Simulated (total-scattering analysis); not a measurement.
# Pair function of liquid Ni

450 atoms of liquid Ni at 2140 K were simulated by classical molecular dynamics, EAM universal-3 functions (Foiles, Baskes and Daw, Phys. Rev. B 33, 7983 (1986)). The density is 7.27 g/cm³. All curves are averages over 8.4 ps. How it was made: 450 atoms placed at random at 7.86 g/cm³, melted at 2330 K for 8 ps, cooled at 50 K/ps.

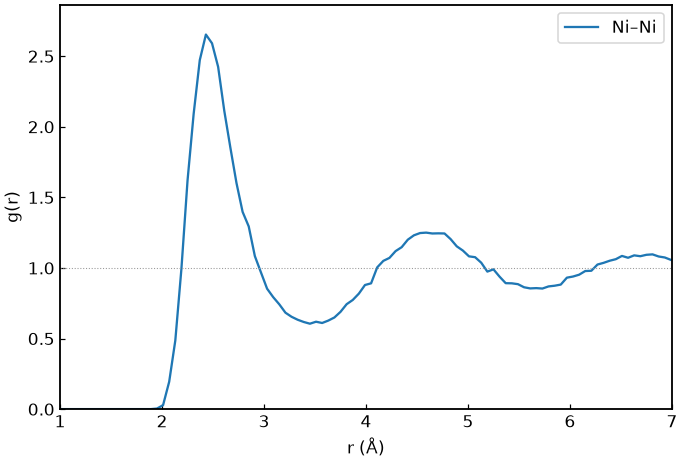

The Ni–Ni curve has its first peak at 2.42 Å and its first minimum at 3.48 Å. Counting up to there gives 12.64 Ni atoms around each Ni. g(r) doesn't fall to zero there (it stays at 0.61), so the count depends somewhat on where the shell is taken to end. At larger r the curves settle towards 1, since the order is only local.

Run time: 6 s on 1 thread of Intel Xeon Platinum 8488C (Sapphire Rapids), shared host (LAMMPS, dynamics of 13472 steps in all, Ni, 450 atoms).
